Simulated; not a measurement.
# Electron–phonon coupling along the phonon dispersion of In

In, tetragonal, space group I4/mmm (No. 139), with a = 3.291 Å and c = 5.086 Å. Computed with PBE: phonons by linear response on 6 × 6 × 6 wavevectors and couplings interpolated to a 32 × 32 × 32 mesh, at the computed lattice constants. The area of each dot shows the half width of that phonon.

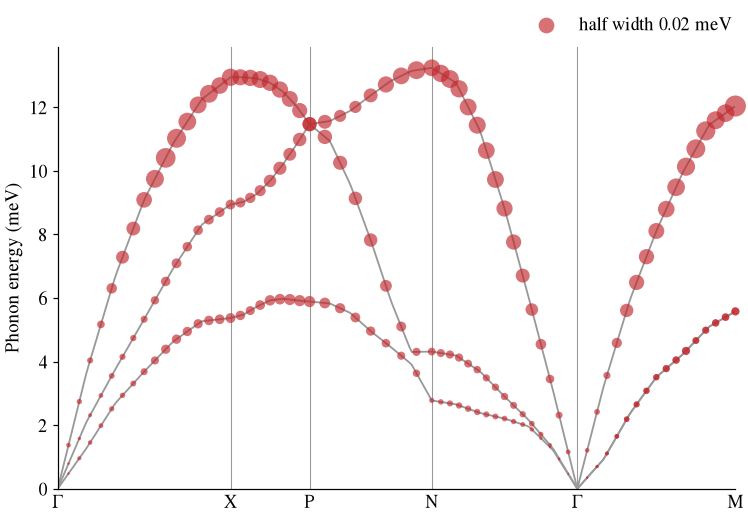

Phonons decay into electron–hole pairs, which gives them a width. The largest half width on these lines is 0.036 meV, for a phonon of 12.0 meV at M. Dots stand at the 63 wavevectors for which widths are at hand; bare stretches of the lines say nothing on damping. Summed over the whole zone the coupling constant is λ = 0.97.

Measured cost: 5.3 min on 1 × NVIDIA GB200 (shared by up to 2 runs) with 16 threads of Arm Neoverse V2, shared host (DFPT phonons and electron-phonon coupling, PBE, In, 1 atom, k-mesh 24×24×24, cutoff 420 eV, q-mesh 6×6×6, dense mesh 32×32×32).
